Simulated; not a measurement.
## Pnnm (COD entry) AlH3, size series (2880 atoms): a single point

Wanted: forces, charges and levels of Pnnm (COD entry) AlH3, size series (2880 atoms).

Calculated with an electronic-structure code; Kohn-Sham DFT, PBE, PAW (set soft_2), localised support functions (medium).

## (1) Set-up

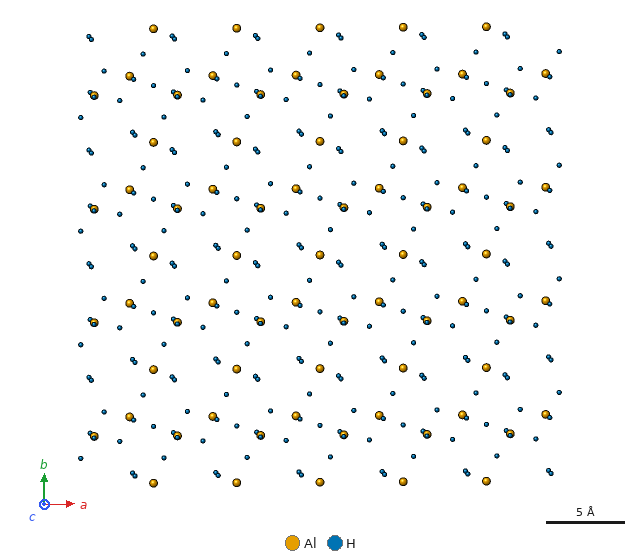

The cell as given, in part (aluminium orange, hydrogen blue). Drawn is a slice 4 Å thick, seen along the normal of the ab plane.

The cell holds 2880 atoms: 720 Al and 2160 H. Its edges and angles: a = 32.284 Å, b = 29.422 Å, c = 28.875 Å, α = 90.0°, β = 90.0°, γ = 90.0°. It derives from AlH3 (Pnnm, COD entry), repeated 6×4×5. Pnnm (COD entry) AlH3 (cell 5.381, 7.356, 5.775, 90, 90, 90), 6 x 4 x 5 conventional cells; ideal positions.

Before any run, some limits are plain. Only the Γ point is sampled, in a cell whose shortest periodic width is 29 Å.

## (2) Support functions medium

One self-consistent run at the given positions yields energy and forces.

input.yaml reads:

```yaml
crystal:
  lattice:
    - [32.2836, 0.0, 0.0]
    - [0.0, 29.422, 0.0]
    - [0.0, 0.0, 28.8755]
  atoms:
    - { symbol: Al, position: [0.0, 0.0, 0.1] }
    - { symbol: Al, position: [0.08333, 0.125, 0.0] }
    - { symbol: Al, position: [0.13124, 0.02122, 0.0] }
    - { symbol: Al, position: [0.03543, 0.22879, 0.0] }
    - { symbol: Al, position: [0.11876, 0.14621, 0.1] }
    - { symbol: Al, position: [0.0479, 0.10378, 0.1] }
    - { symbol: H, position: [0.0, 0.125, 0.1] }
    - { symbol: H, position: [0.08333, 0.0, 0.0] }
    - { symbol: H, position: [0.12703, 0.01942, 0.06176] }
    - { symbol: H, position: [0.03963, 0.23058, 0.06176] }
    - { symbol: H, position: [0.12297, 0.14442, 0.03824] }
    - { symbol: H, position: [0.0437, 0.10558, 0.03824] }
    - { symbol: H, position: [0.03963, 0.23058, 0.13824] }
    - { symbol: H, position: [0.12703, 0.01942, 0.13824] }
    - { symbol: H, position: [0.0437, 0.10558, 0.16176] }
    - { symbol: H, position: [0.12297, 0.14442, 0.16176] }
    - { symbol: H, position: [0.0156, 0.03255, 0.0] }
    - { symbol: H, position: [0.15107, 0.21745, 0.0] }
    - { symbol: H, position: [0.06773, 0.15755, 0.1] }
    - { symbol: H, position: [0.09893, 0.09245, 0.1] }
    - { symbol: H, position: [0.10417, 0.06938, 0.0] }
    - { symbol: H, position: [0.0625, 0.18062, 0.0] }
    - { symbol: H, position: [0.14583, 0.19438, 0.1] }
    - { symbol: H, position: [0.02083, 0.05562, 0.1] }
    - { symbol: Al, position: [0.0, 0.0, 0.3] }
    - { symbol: Al, position: [0.08333, 0.125, 0.2] }
    - { symbol: Al, position: [0.13124, 0.02122, 0.2] }
    - { symbol: Al, position: [0.03543, 0.22879, 0.2] }
    - { symbol: Al, position: [0.11876, 0.14621, 0.3] }
    - { symbol: Al, position: [0.0479, 0.10378, 0.3] }
    - { symbol: H, position: [0.0, 0.125, 0.3] }
    - { symbol: H, position: [0.08333, 0.0, 0.2] }
    [... 2842 atom lines left out ...]
    - { symbol: H, position: [0.90107, 0.90755, 0.9] }
    - { symbol: H, position: [0.93227, 0.84245, 0.9] }
    - { symbol: H, position: [0.9375, 0.81938, 0.8] }
    - { symbol: H, position: [0.89583, 0.93062, 0.8] }
    - { symbol: H, position: [0.97917, 0.94438, 0.9] }
    - { symbol: H, position: [0.85417, 0.80562, 0.9] }
kpoints:
  mp_grid: { grid: [1, 1, 1] }
hamiltonian:
  xc: pbe
scf:
  occupations: { method: gaussian, width: 0.025 }
  eigensolver: { kind: { support_functions: { accuracy: medium } } }
  max_iter: 150
output:
  forces: true
  stress: true
  populations: true
  dos:
    method: { smearing: { sigma: 0.15 } }
    de: 0.1
    projected: { site_lists: { Al: [Al], H: [H] } }
  eigenvalues: true
  write_density: true
  write_potential: true
  volumetric_format: npy
```

Run with:

```sh
> dft run input.yaml --threads 32 --pin off --max-ram 143360MiB --backend cuda --events-out ev --progress --plain --runs-dir out
```

Numbers of over 12 decimals in the logs are rounded to 6 here.

Output:

```text
Warning: scf.eigensolver.kind.support_functions: disabling space-group detection — the functions' gradient is summed over unrotated k-points, so no spatial operation reduces the k-mesh or symmetrises the density; time reversal is kept, so that k and −k are solved as one point where they differ and the mesh holds both, and exact exchange and, on two spinor components, a DFT+U term hold to it where the run has them: [...]
settings of this run that can trade accuracy for cost: scf.eigensolver.kind.support_functions [...]
Engine: dft, aarch64-unknown-linux-gnu
Pseudopotentials: kind: paw
Pseudopotential: Al, paw, valence charge 3, recommended cutoff 420 eV (normal), Al.paw
Pseudopotential: H, paw, valence charge 1, recommended cutoff 420 eV (normal), H.paw
[... 5 lines on functional and potentials left out ...]
device memory: the entry about to start is reckoned to put 24.8 GiB on a device that reports 182.5 GiB free
GPU FFT provider: cuFFT
GPU libraries: cuBLAS 13.8.1, cuFFT 12.4.0, cuSOLVER 12.3.2
GPU matrix products: emulated (plane waves: as basis.precision tells), large ones in fixed point in workspaces of 1.00 GiB
Crystal: 2880 atoms, lattice volume = 27427.338 Å³
Basis set: ecut = 420 eV, 535905 PW (Γ), exchange–correlation on 432×400×400 points (8 copies of the dense FFT grid, shifted against one another)
Bands: 2592, of which v1, the nominal top of the filled ones, is band 2160 counted from 1 (2159 counted from 0)
Symmetry: 1 space group operations
k-points: 1
[... 5 lines on functional and potentials left out ...]
Initial density: superposition of atomic densities (chi_scale 0.1, normalization cell, long waves kept (reshape's long-wave potential 0.01 eV rms))
Initial wavefunctions: pseudopotential atomic-orbital guess
GPU buffer pool allocated for 8640000 grid points (all kernels)
Functional: x = pbe(κ = 0.804, μ = 0.219515), c = pbe(β = 0.066725)
SCF iter   1: F=—  HF=-421005.271681 eV  |F-HF|=—  |Δ(HF+E_count)|=         —  Δρ=9.06e-2  dr2=1.83e3  ethr=1.00e-1
preconditioner: auto → Resta (q_TF=auto, 2.005 Å⁻¹)  ε∞=11.8  [insulator: Δε(μ)=4.396 eV  Ē_g=8.956 eV  σ=0.025 eV  W_gap=1.00  n_scr=3736 (ndim 8)  ℏωp=14.7 eV  f_vac=0.000  D(μ)=0.00/eV (n_scr^D=0)  ε∞_Penn≈3.7]
SCF iter   2: F=—  HF=-421159.716185 eV  |F-HF|=—  |Δ(HF+E_count)|=    1.54e2  Δρ=2.14e-2  dr2=1.56e2  ethr=4.25e-2
SCF iter   3: F=—  HF=-421161.418875 eV  |F-HF|=—  |Δ(HF+E_count)|=    1.70e0  Δρ=7.07e-3  dr2=2.31e1  ethr=3.61e-3  κ⁻¹=1.0e0(r=1)
SCF iter   4: F=—  HF=-421175.934773 eV  |F-HF|=—  |Δ(HF+E_count)|=    1.45e1  Δρ=1.83e-3  dr2=2.00e0  ethr=5.35e-4  κ⁻¹=9.3e-3(r=2)
SCF iter   5: F=—  HF=-421180.373074 eV  |F-HF|=—  |Δ(HF+E_count)|=    4.44e0  Δρ=5.58e-4  dr2=1.02e-1  ethr=4.63e-5  κ⁻¹=5.1e-4(r=3)
SCF iter   6: F=—  HF=-421181.433063 eV  |F-HF|=—  |Δ(HF+E_count)|=    1.06e0  Δρ=1.76e-4  dr2=1.24e-2  ethr=2.36e-6  κ⁻¹=3.5e-5(r=4)
SCF iter   7: F=—  HF=-421181.965729 eV  |F-HF|=—  |Δ(HF+E_count)|=   5.33e-1  Δρ=9.53e-5  dr2=3.87e-3  ethr=2.86e-7  κ⁻¹=3.5e-5(r=4)
SCF iter   8: F=—  HF=-421182.062493 eV  |F-HF|=—  |Δ(HF+E_count)|=   9.68e-2  Δρ=3.16e-5  dr2=4.74e-4  ethr=8.97e-8  κ⁻¹=4.1e-6(r=5)
SCF iter   9: F=—  HF=-421182.191934 eV  |F-HF|=—  |Δ(HF+E_count)|=   1.29e-1  Δρ=1.78e-5  dr2=6.93e-5  ethr=1.10e-8  κ⁻¹=1.1e-7(r=6)
SCF iter  10: F=—  HF=-421182.228373 eV  |F-HF|=—  |Δ(HF+E_count)|=   3.64e-2  Δρ=4.76e-6  dr2=7.94e-6  ethr=1.60e-9  κ⁻¹=4.8e-8(r=7)
SCF iter  11: F=-421182.286896 eV  HF=-421182.286893 eV  |F-HF|=2.48e-6  |Δ(HF+E_count)|=   5.85e-2  Δρ=3.44e-6  dr2=4.76e-6  ethr=1.84e-10
SCF 1 converged in 11 iterations: F = -421182.666244 eV  dr2 = 4.76e-6
  greatest PAW one-centre occupation: 0.391 electrons in one spin orbital (limit 2), on the Al atom at site 2546 (counted from 0), in its partial waves of l = 0
output.dos: on the support functions the solved levels are converged up to 2.445 eV from the Fermi level, so that the curves end at 1.632 eV, below the run's highest bands: a larger scf.n_extra_bands or scf.max_iter (beside forces or a stress its default or more) can extend them
SCF converged after 11 iterations
Stability not checked: this state was not tested for a lower state beside it, because the mixer in use, unlike msr1, does not test its closes by its own steps (another_mixer; see scf.mixing.algorithm and scf.lower_state_search)
Free energy (F): -421182.666244 eV
Harris-Foulkes:  -421182.666241 eV  (|F-HF|=2.48e-6)
Internal energy: -421182.666244 eV  (E = F + TS)
E sigma→0 (E₀):  -421182.666244 eV
Fermi energy:    2.295661 eV
--- Per-component energies (eV) ---
  E_band       = -12146.008326
  E_kinetic    = 47480.980965
  E_local      = -44714.766092  (includes V_loc(G=0)·N_el)
  E_nonlocal   = 10200.608411
  E_softening  = 0.270158  (part of E_nonlocal)
  E_grid_corr  = -0.455300  (part of E_nonlocal)
  E_hartree    = 12621.310198
  E_xc         = -48326.749757
  E_vxc        = -46304.010035  (∫ρ·V_xc dr)
  E_paw        = -337623.465406  (= ΣΔE_a)
  E_vpaw       = -4048.935164  (= ΣTr[D̂ρ^β])
  E_aug_tail   = -2.780513  (compensation charges beyond the density's cutoff)
  E_ewald      = -60817.424701
  E_smearing   = -0.000000  (= −TS)
  E_closure    = 0.000000  (closes the sum)
  E_support_correction = -0.379348  (second-order, or where that is not computed along the SCF)
  E_support_correction_error = 3.8e-3  (of E_support_correction; not in F)
  Σ components = -421182.666244   (vs F -421182.666244, Δ=0.00e0)
--- Forces (eV/Å), atoms counted from 1 ---
[... 2880 lines of forces left out ...]
  max |Σ_I F_I| component: 2.66e-2 eV/Å
--- Stress (GPa, compression-positive) ---
       -1.124252      -0.000048       0.000040
       -0.000048       4.152550      -0.000022
        0.000040      -0.000022      -2.489946
  P = ⅓ Tr σ = 0.1795 GPa (1.795 kbar)
--- Band table (eV) ---
[... left out ...]
--- Löwdin populations: 2880 sites ---
  site symbol       q [e]
[... 2880 lines, one an atom, left out ...]
  spilling = 0.012071 (of n_electrons = 4320.000000)
```

Elapsed: 32 s, on 1 × NVIDIA GB200 with 32 threads of Arm Neoverse V2, shared host; peak memory 8.3 GiB.

That memory is the host's; the program planned up to 24.8 GiB on the GPU. Forces of this run were stored rounded, and per-atom blocks of the log weren't kept.

The program notes that the band table was not solved further than the SCF left it and it switched symmetry off.

Numbers from this run:

```
free energy                                      : -421182.6662 eV
free energy per atom                             : -146.2440 eV/atom
SCF cycles                                       : 11
pressure                                         : 0.1795 GPa
r.m.s. force component                           : 0.3615 eV/Å
longest force                                    : 0.7546 eV/Å
Fermi energy                                     : 2.296 eV
gap (highest filled to lowest empty level) : 3.122 eV
spilling of the projection                       : 0.01207
```

Length of the force by element:

```tsv
element	coordination	atoms	mean length of the force (eV/Å)	spread	least	most
Al	all	720	0.397	0.28	2.0e-4	0.598
H	all	2160	0.627	0.225	1.0e-4	0.754
```

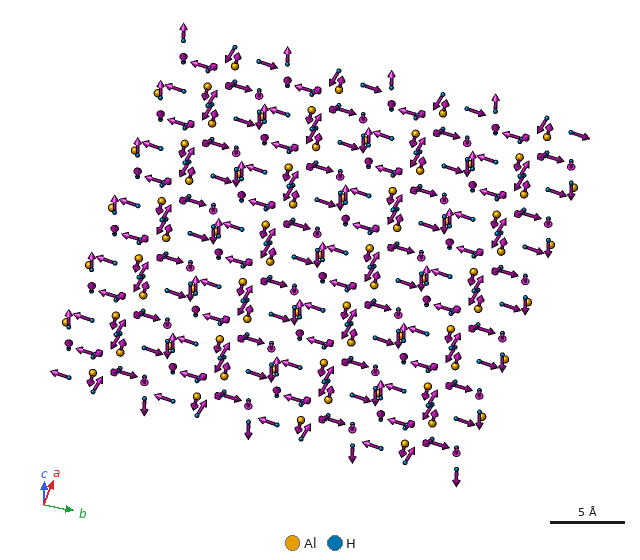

Forces as arrows; the longest in the cell is 0.755 eV/Å. Drawn is a slice 4 Å thick, seen at a slant to the ab plane.

Löwdin charges by element (they lack the spilled electrons, 0.018 e an atom on average):

```tsv
element	coordination	atoms	mean charge (e)	spread	least	most
Al	all	720	0.700	0.002	0.698	0.702
H	all	2160	-0.209	0.0313	-0.265	-0.185
```

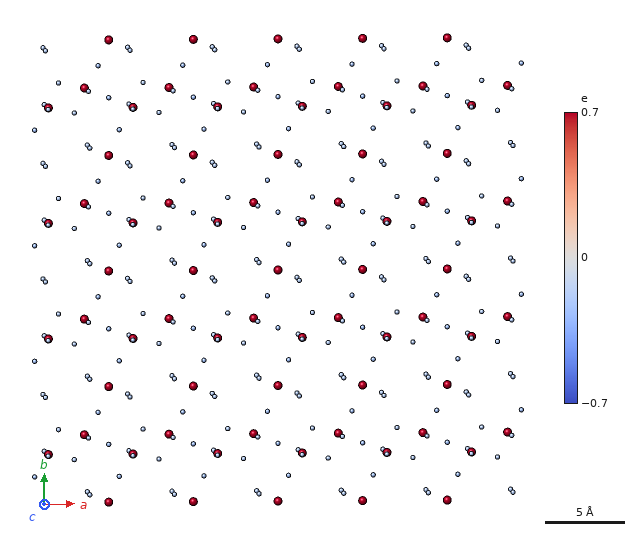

Atoms coloured by Löwdin charge. Drawn is a slice 4 Å thick, seen along the normal of the ab plane.

Density of states as counts of states in windows of 1 eV (from the Fermi level), total and some projections:

```tsv
from (eV)	to (eV)	total	H s	Al p	Al s
-10	-9	381.8	185.1	65.2	125.6
-9	-8	145.3	67.9	34.9	40.4
-8	-7	387.5	192.4	95.2	95.7
-7	-6	409.5	206.8	114.1	84.2
-6	-5	507.3	266.0	207.4	27.7
-5	-4	855.6	489.4	334.5	23.6
-4	-3	620.0	413.0	175.5	25.2
-3	-2	803.5	623.0	145.1	24.5
-2	-1	158.6	141.1	12.4	2.0
-1	1	0.0	0.0	0.0	0.0
```

Between -11 and -10 eV lie 51 more states.

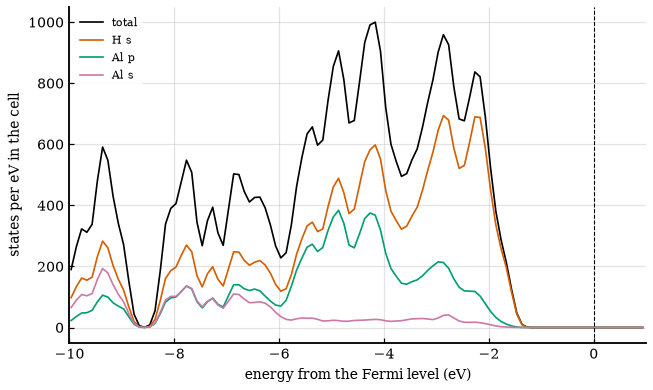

Total and projected density of states, with the broadening of the input.

Not all projections were asked for or kept, so they needn't add up to the total.

The levels nearest the highest filled one (over half full), pooled over k-points and spins:

```tsv
level less the highest filled one (eV)	occupation
-0.0687	2
-0.0687	2
-2.0e-4	2
-2.0e-4	2
-1.0e-4	2
0	2
3.12	0
3.12	0
3.15	0
3.15	0
3.16	0
3.16	0
```

Mean Löwdin charges: Al +0.70, H -0.21 e (they miss 1.2 % of the electrons, so they add up to more than the cell's charge).

## (3) Structure statistics

These statistics describe the geometry on which the runs were made.

Density 1.31 g/cm³, 9.523 Å³ an atom.

Pair distribution functions g(r), in bins of 0.2 Å:

```tsv
r (Å)	total	H-H	H-Al	Al-Al
1.60	1.35	0.00	3.60	0.00
1.80	2.43	0.00	6.50	0.00
2.00	0.00	0.00	0.00	0.00
2.20	0.67	1.19	0.00	0.00
2.40	1.94	3.46	0.00	0.00
2.60	1.25	2.06	0.00	1.47
2.80	0.33	0.58	0.00	0.00
3.00	0.83	0.99	0.71	0.00
3.20	0.49	0.00	0.65	4.01
3.40	0.60	0.40	0.56	2.64
3.60	1.12	0.81	1.77	0.00
3.80	2.03	1.72	2.82	0.00
4.00	1.43	1.41	1.71	0.00
4.20	0.46	0.31	0.76	0.00
4.40	0.80	1.19	0.35	0.00
4.60	1.41	1.78	0.31	4.71
4.80	0.89	0.53	1.58	0.00
5.00	0.46	0.54	0.27	0.83
5.20	1.19	1.44	0.75	1.51
5.40	1.26	1.50	0.71	2.45
5.60	0.66	0.46	1.08	0.00
5.80	1.15	1.07	1.20	1.51
6.00	1.29	0.62	2.52	0.00
6.20	1.08	1.56	0.53	0.00
6.40	0.83	0.82	0.74	1.51
6.60	0.87	1.06	0.62	0.69
6.80	1.00	0.68	1.30	1.98
7.00	1.17	1.20	1.30	0.00
```

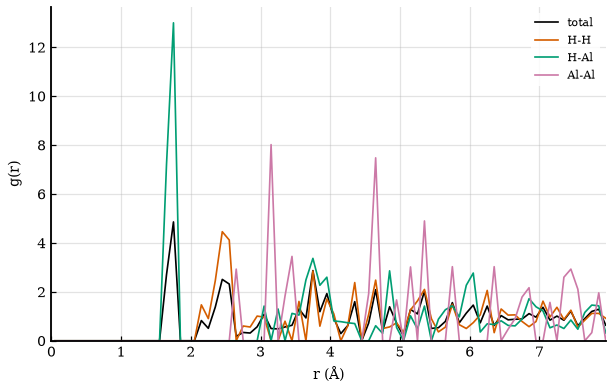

Pair distribution functions.

Bonds by pair of elements; cutoffs follow the first minimum of g(r), held within bounds set by covalent radii, and pairs that aren't listed don't count as bonded:

```tsv
pair A-B	cutoff (Å)	bonds	mean length (Å)	spread (Å)	shortest (Å)	B about A	A about B
H-Al	2.17	4320	1.74	0.053	1.67	2	6
```

How many atoms have how many bonded neighbours:

```tsv
element	mean	2	6
Al	6	0	720
H	2	2160	0
```

Bond angles (no mean is given where the spread exceeds 20°):

```tsv
angle	count	mean (°)	spread (°)
H-Al-H	10800	-	-
Al-H-Al	2160	-	-
```

First main peaks of g(r), for some of the pairs, lie near 2.47 Å (H-H) and 1.73 Å (H-Al). By these cutoffs all Al atoms have 6 and all H atoms have 2 bonded neighbours.

Local excerpt of 11 atoms (numbers count through the whole input) about H20, which bears the longest force; x, y, z are measured from there.

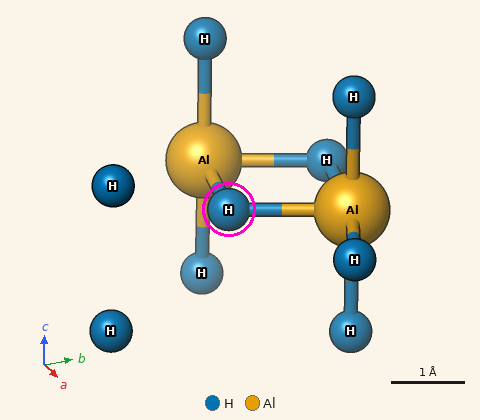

The atoms of the table, within 2.6 Å (arrows a, b, c point along x, y, z); some may hide others; the central atom is ringed.

```tsv
atom	x	y	z	distance (Å)	bonds	Löwdin charge (e)	Fx	Fy	Fz (eV/Å)
H20	0.00	0.00	0.00	0.00	2	-0.19	0.06	-0.75	0.00
Al6	-1.65	0.33	0.00	1.68	6	0.70	-0.59	0.06	0.00
Al5	0.64	1.58	0.00	1.71	6	0.70	0.59	-0.06	0.00
H19	-1.01	1.92	0.00	2.16	2	-0.19	-0.06	0.75	0.00
H487	2.19	0.96	0.00	2.39	2	-0.26	0.00	0.00	0.00
H11	0.78	1.53	-1.78	2.47	2	-0.19	-0.59	-0.17	0.25
H16	0.78	1.53	1.78	2.47	2	-0.19	-0.59	-0.17	-0.25
H15	-1.78	0.39	1.78	2.55	2	-0.19	0.59	0.17	-0.25
H12	-1.78	0.39	-1.78	2.55	2	-0.19	0.59	0.17	0.25
H9	0.91	-2.15	-1.10	2.58	2	-0.19	0.59	-0.17	-0.25
H14	0.91	-2.15	1.10	2.58	2	-0.19	0.59	-0.17	0.25
```

The column of bonds counts only the pairs H-Al within 2.17 Å; other neighbours, such as metal atoms beside each other in a compound, aren't counted, and periodic images can show an atom twice.

## (4) Truncated density matrix

Cutting the density matrix at a range is meant to remove the step that grows fastest with size; it needs a cell with a gap.

This step: Kohn-Sham DFT, PBE, PAW (set soft_2), localised support functions (medium), truncated density matrix.

input.yaml, the sections that differ from step 2:

```yaml
scf:
  occupations: { method: gaussian, width: 0.025 }
  eigensolver:
    kind:
      support_functions: { accuracy: medium, density_matrix: { truncated: {} } }
  max_iter: 150
output:
  forces: true
# crystal, kpoints, hamiltonian: as in step 2
```

Output:

```text
[...]
GPU FFT provider: cuFFT
GPU libraries: cuBLAS 13.8.1, cuFFT 12.4.0, cuSOLVER 12.3.2
[...]
Crystal: 2880 atoms, lattice volume = 27427.338 Å³
Basis set: ecut = 420 eV, 535905 PW (Γ), exchange–correlation on 432×400×400 points (8 copies of the dense FFT grid, shifted against one another)
Bands: 2226, of which v1, the nominal top of the filled ones, is band 2160 counted from 1 (2159 counted from 0)
Symmetry: 1 space group operations
k-points: 1
[...]
GPU buffer pool allocated for 8640000 grid points (all kernels)
[...]
SCF iter   1: F=—  HF=-421006.055341 eV  |F-HF|=—  |Δ(HF+E_count)|=         —  Δρ=9.06e-2  dr2=1.84e3  ethr=1.00e-1
[...]
SCF iter  10: F=—  HF=-421182.231275 eV  |F-HF|=—  |Δ(HF+E_count)|=   5.86e-2  Δρ=4.56e-6  dr2=6.64e-6  ethr=8.08e-10  κ⁻¹=4.2e-8(r=7)
SCF iter  11: F=-421182.231360 eV  HF=-421182.231359 eV  |F-HF|=6.28e-7  |Δ(HF+E_count)|=   8.37e-5  Δρ=2.34e-6  dr2=2.86e-6  ethr=1.54e-10
WARN: states of the grid below an occupied one that the support functions miss were sought only among those that the levels near the highest filled one couple to: one that couples little to each, as a local one in a large cell, is not found (with such a state the run ended in a higher one, [...]
SCF 1 converged in 11 iterations: F = -421182.665993 eV  dr2 = 2.86e-6
[...]
SCF converged after 11 iterations
[...]
Free energy (F): -421182.665993 eV
[...]
Internal energy: -421182.665993 eV  (E = F + TS)
E sigma→0 (E₀):  -421182.665993 eV
Fermi energy:    2.297086 eV
[...]
Σ components = -421182.665993   (vs F -421182.665993, Δ=0.00e0)
--- Forces (eV/Å), atoms counted from 1 ---
[... 2880 lines of forces left out ...]
  max |Σ_I F_I| component: 4.15e-2 eV/Å
```

It took 14 s on 1 × NVIDIA GB200 with 32 threads; peak memory 5.1 GiB; 44 s of CPU time.

That memory is the host's; the program planned up to 31.9 GiB on the GPU.

The program notes that the search for missed states was only partial.

Forces differ from the reference by 0.17 meV/Å r.m.s., 0.046 % of their size.

(Part 1 of 2 ends here.)

[Logs are printed without paths, hosts, clocks, repeated set-up lines and the standing remarks that a program may print on its own settings, such as how far it seeks lower states.]

[Hosts, paths, dates, database ids (printed as entryN), source tags and the programs' standing remarks are cut or masked in the printed files.]
